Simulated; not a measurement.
# The band structure of Ti₂PTe₂, by shell

Ti₂PTe₂ in the trigonal space group R3̄m, a = 3.650 Å and c = 29.833 Å. Calculated with the LDA functional (a plane-wave cutoff of 420 eV and 12 × 12 × 12 k-points). The size of the dots shows how much of each state lies on each shell, as shares of the weight projected on atoms.

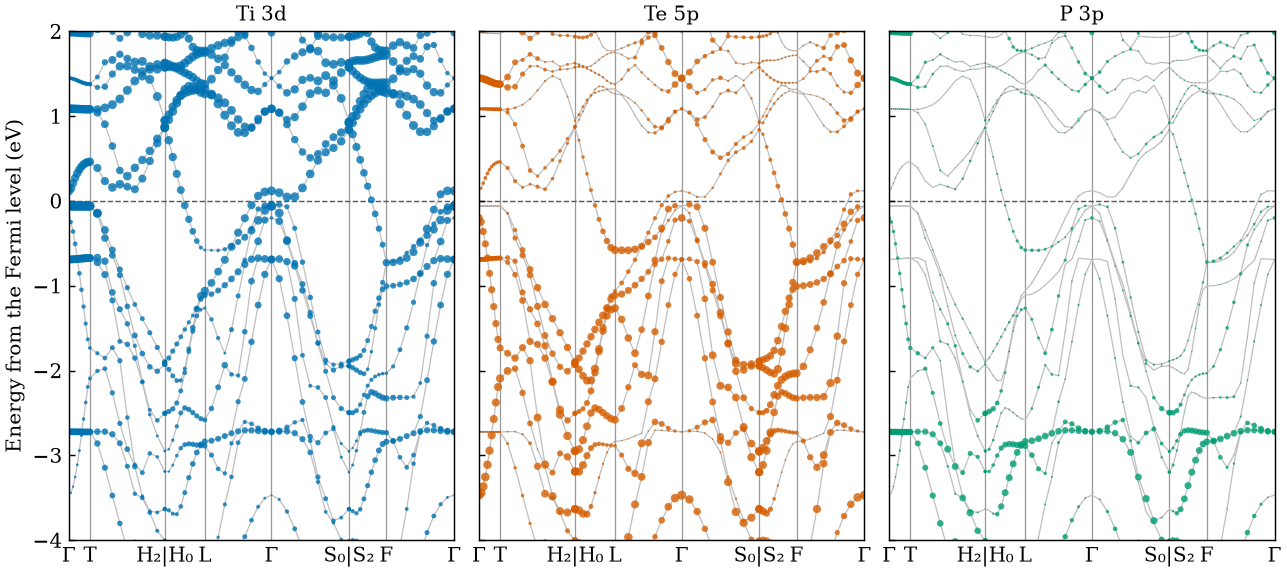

Within 0.3 eV of the Fermi level the states on these lines have 80 % of their weight on Ti 3d, 17 % on Te 5p and 3 % on P 3p. No spin–orbit coupling is included, which for Te changes the bands noticeably.

The run (SCF and bands, LDA, Ti2Te2P, 5 atoms, k-mesh 12×12×12, cutoff 420 eV) took 21 s on 4 threads of Arm Neoverse V2, shared host.
